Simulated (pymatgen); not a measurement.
# Site occupancy in a powder pattern: Mn for Ni in NaNiO₂

NaNiO₂, monoclinic, space group C2/m (No. 12), a = 5.330 Å, b = 2.860 Å, c = 5.590 Å and β = 110.5°. Kinematic patterns for neutrons of 2.52 Å, with 50 % of the Ni atoms replaced at random by Mn. Each pattern is scaled to its strongest line.

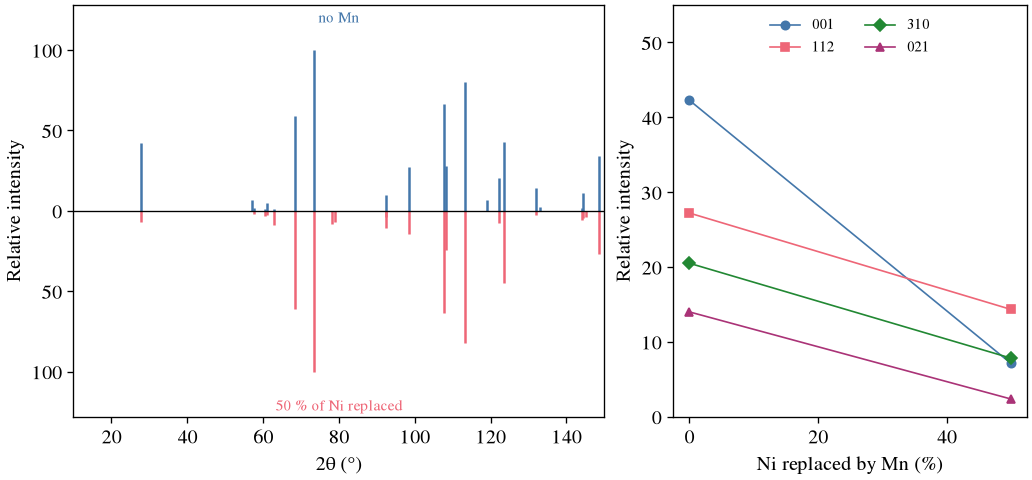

(001) at 27.85° changes most, from 42 % of the strongest line to 7 %. For neutrons Ni has a scattering length of 10.3 fm and Mn one of −3.7 fm, so the site's average goes to 3.3 fm. The cell was kept fixed, so the lines stay where they are; in a real solid solution the lattice constants would change too and shift them.

Unless a measurement is named, the values are calculated.

Measured cost of the runs behind these results (pymatgen, neutron powder pattern, NaNiO2): 2 runs, 1.9 s each, on 1 thread of AMD EPYC 9R14 (Zen 4), shared host.
